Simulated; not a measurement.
# The cluster Ag2H2: single points with varied inputs

How do the results and run time of the cluster Ag2H2 respond when the settings are drawn wide?

Method: the settings change from run to run; program: unnamed code, Gaussian basis.

1 further run of the same task is left out (set aside as unsound or not needed). Runs told in other sessions of the task aren't counted.

### Step 1. The molecule

An earlier PBE0-D4 in a triple-zeta def2 set relaxation fixed the geometry. Ag takes a core potential in def2 sets; no spin-orbit term is included.

4 atoms, charge 0, spin multiplicity 1.

Atoms are counted from 1 here; the program's logs count them from 0.

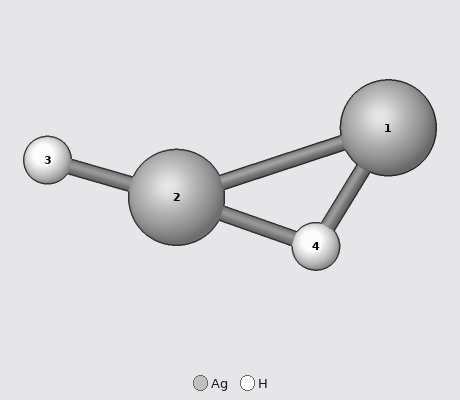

The structure; silver light grey, hydrogen white; atoms are numbered from 1 in the order of the file.

### Step 2. PBE0/def2-SVP

Options: atoms shaken by 0.08 Å, a grid of angular degree 11, a point charge of 0.50 e beside it, D3(BJ) with three-body dispersion, relativity set to none, the search for lower states set to full.

in.yaml

```yaml
crystal:
  periodic: [false, false, false]
  atoms:
    - {symbol: Ag, position_ang: [-1.609391, -1.293355, -0.251720]}
    - {symbol: Ag, position_ang: [0.454331, 0.202189, 0.007256]}
    - {symbol: H, position_ang: [2.049556, 0.384972, 0.752799]}
    - {symbol: H, position_ang: [-1.048061, 0.347890, -0.609974]}
basis:
  gaussian: {orbitals: def2-SVP, final_grid: {core_spheres: 5, valence_spheres: 4, degree: 11}, point_charges: [{charge: 0.50, position_ang: [6.547, 0.709, -0.693]}]}
hamiltonian: {xc: {name: PBE0}, dispersion: d3bjatm, pseudopotentials: {relativity: none}}
scf: {lower_state_search: full}
```

On the command line:

```bash
$ dft run in.yaml --threads 4 --pin off --events-out ev --progress --plain --max-ram 3916MiB
```

The log of the run:

```text
Functional definition: PBE0
  name "PBE0"
  cite "Adamo & Barone, J. Chem. Phys. 110, 6158 (1999) doi:10.1063/1.478522"
  cite "Perdew, Burke & Ernzerhof, Phys. Rev. Lett. 77, 3865 (1996) doi:10.1103/PhysRevLett.77.3865"
  parent pbe
  parameter a = 0.25
  parameter kappa = 0.804
  parameter beta = 0.06672455060314922
  exchange = (1 - a)*pbe_x(kappa = kappa, mu = beta*pi^2/3) + a*exact_x
  correlation = pbe_c(beta = beta)
800 factors; their error is unknown
mean field evaluation 1: about -8026.4879 eV, gradient 3.1e1 eV
mean field evaluation 2: about -8022.3282 eV, gradient 5.6e1 eV
mean field evaluation 4: about -8028.9037 eV, gradient 2.1e0 eV
mean field evaluation 8: about -8029.1329 eV, gradient 4.4e-2 eV
mean field evaluation 16: about -8026.7072 eV, gradient 3.1e1 eV
mean field evaluation 32: about -8029.1329 eV, gradient 4.2e-3 eV
mean field evaluation 64: about -8028.9155 eV, gradient 6.9e-2 eV
mean field -8029.13287422 eV, -295.0651907858 hartree, gradient 6.9e-5 eV, S^2 0.000000; 4 other end points of the search recorded, 0 dependent functions left out
reference -8029.13290869 eV, -295.0651920525 hartree; 20, 20 occupied and 52, 52 virtual orbitals, 800 factors
Total energy: -8029.20371909 eV, -295.0677942870 hartree
```

Wall time 0.75 s (4 threads of Arm Neoverse V2, shared host).

### Step 3. revPBE/def2-mTZVPP

Set apart from the defaults: unrestricted orbitals, atoms shaken by 0.03 Å, D4 dispersion.

in.yaml

```yaml
crystal:
  periodic: [false, false, false]
  atoms:
    - {symbol: Ag, position_ang: [-1.599763, -1.250356, -0.253373]}
    - {symbol: Ag, position_ang: [0.592337, 0.454110, 0.124087]}
    - {symbol: H, position_ang: [2.063199, 0.524419, 0.860408]}
    - {symbol: H, position_ang: [-1.083757, 0.323613, -0.660539]}
basis:
  gaussian: {orbitals: def2-mTZVPP}
magnetization: {spin_polarized: true, initial_magnetization: 0}
hamiltonian: {xc: {name: revPBE}, dispersion: d4}
scf: {omitted_lower_state_checks: [starts]}
```

Launched as before.

The log of the run:

```text
Functional definition: revPBE
  name "revPBE"
  cite "Zhang & Yang, Phys. Rev. Lett. 80, 890 (1998) doi:10.1103/PhysRevLett.80.890"
  cite "Perdew, Burke & Ernzerhof, Phys. Rev. Lett. 77, 3865 (1996) doi:10.1103/PhysRevLett.77.3865"
  parameter kappa = 1.245
  parameter beta = 0.06672455060314922
  exchange = pbe_x(kappa = kappa, mu = beta*pi^2/3)
  correlation = pbe_c(beta = beta)
these checks for a lower state are left out or cut short: starts
822 factors; their error is unknown
mean field evaluation 1: about -8032.1495 eV, gradient 2.5e1 eV
mean field evaluation 2: about -7986.2231 eV, gradient 9.9e1 eV
mean field evaluation 4: about -8034.6863 eV, gradient 6.3e0 eV
mean field evaluation 8: about -8034.8133 eV, gradient 3.7e-2 eV
mean field evaluation 16: about -8034.8101 eV, gradient 5.0e-5 eV
mean field -8034.81009535 eV, -295.2738248142 hartree, gradient 5.0e-5 eV, S^2 0.000000; 0 other end points of the search recorded, 0 dependent functions left out
reference -8034.81015645 eV, -295.2738270597 hartree; 20, 20 occupied and 56, 56 virtual orbitals, 822 factors
Total energy: -8035.04973994 eV, -295.2826315904 hartree
Checks for a lower state left out: starts
```

Run time: 0.7 s. Hardware: 4 threads of Arm Neoverse V2, shared host.

⟨S²⟩ 0.000.

### Step 4. B3LYP/def2-SVP

This run has unrestricted orbitals, D3(BJ) dispersion, the search for lower states set to off.

in.yaml

```yaml
crystal:
  periodic: [false, false, false]
  atoms:
    - {symbol: Ag, position_ang: [-1.591905, -1.234923, -0.293806]}
    - {symbol: Ag, position_ang: [0.575988, 0.383029, 0.132776]}
    - {symbol: H, position_ang: [2.063467, 0.509012, 0.832700]}
    - {symbol: H, position_ang: [-1.047550, 0.342882, -0.671681]}
basis:
  gaussian: {orbitals: def2-SVP}
magnetization: {spin_polarized: true, initial_magnetization: 0}
hamiltonian: {xc: {name: B3LYP}, dispersion: d3bj}
scf: {lower_state_search: off}
output: {forces: true}
```

Launched as before.

The log of the run:

```text
Functional definition: B3LYP
  name "B3LYP"
  cite "Stephens, Devlin, Chabalowski & Frisch, J. Phys. Chem. 98, 11623 (1994) doi:10.1021/j100096a001"
  cite "Becke, Phys. Rev. A 38, 3098 (1988) doi:10.1103/PhysRevA.38.3098"
  cite "Lee, Yang & Parr, Phys. Rev. B 37, 785 (1988) doi:10.1103/PhysRevB.37.785"
  cite "Vosko, Wilk & Nusair, Can. J. Phys. 58, 1200 (1980) doi:10.1139/p80-159"
  parameter a0 = 0.2
  parameter ax = 0.72
  parameter ac = 0.81
  exchange = (1 - a0 - ax)*slater_x + ax*b88_x + a0*exact_x
  correlation = (1 - ac)*vwn_rpa_c + ac*lyp_c
these checks for a lower state are left out or cut short: stability, starts, cluster_reference, orbital_swaps, neighbouring_geometries, increment
758 factors; integrals over basis functions are off by at most 8.1e-4 eV
mean field evaluation 1: about -8029.8302 eV, gradient 2.2e1 eV
mean field evaluation 2: about -8019.7842 eV, gradient 5.3e1 eV
mean field evaluation 4: about -8032.4495 eV, gradient 2.3e0 eV
mean field evaluation 8: about -8032.5582 eV, gradient 1.4e-1 eV
mean field evaluation 16: about -8032.5583 eV, gradient 5.4e-5 eV
mean field -8032.55826582 eV, -295.1910716055 hartree, gradient 1.4e-6 eV, S^2 0.000000; 0 other end points of the search recorded, 0 dependent functions left out
the calculation of the forces begins
reference -8032.55850565 eV, -295.1910804191 hartree; 20, 20 occupied and 52, 52 virtual orbitals, 758 factors
Total energy: -8032.71237500 eV, -295.1967350131 hartree
Atom 0 at    -1.591905    -1.234923    -0.293806 Å, force    -0.116640    -0.105555    -0.015284 eV/Å
Atom 1 at     0.575988     0.383029     0.132776 Å, force     0.074421     0.044691     0.018971 eV/Å
Atom 2 at     2.063467     0.509012     0.832700 Å, force     0.094130     0.023350     0.038020 eV/Å
Atom 3 at    -1.047550     0.342882    -0.671681 Å, force    -0.051911     0.037513    -0.041706 eV/Å
Dipole moment:    -1.133811    -0.742977    -0.265771 e Å
Checks for a lower state left out: stability, starts, cluster_reference, orbital_swaps, neighbouring_geometries, increment
```

It took 0.8 s on 4 threads of Arm Neoverse V2, shared host.

Largest force 0.158 eV/Å, dipole 6.63 D, ⟨S²⟩ 0.000.

### Step 5. All runs side by side

```tsv
level	charge	multiplicity	geometry	functions	energy (eV)	time
PBE0/def2-SVP	0	1	shaken, point charge	72	-8029.204	0.75 s
revPBE/def2-mTZVPP	0	1	shaken	76	-8035.050	0.7 s
B3LYP/def2-SVP	0	1	relaxed	72	-8032.712	0.8 s
```

### Step 6. Results

| quantity | value |
| --- | --- |
| runs | 3 |
| quickest | revPBE/def2-mTZVPP, 0.7 s |
| slowest | B3LYP/def2-SVP, 0.8 s |

In words: The runs differ in state or geometry as well as level, so their energies can't be set against each other. The times lie within a factor of two. At the PBE0-D4/def2-TZVP geometry and in the same state, the sound runs without point charges leave forces up to 0.16 eV/Å (B3LYP/def2-SVP).
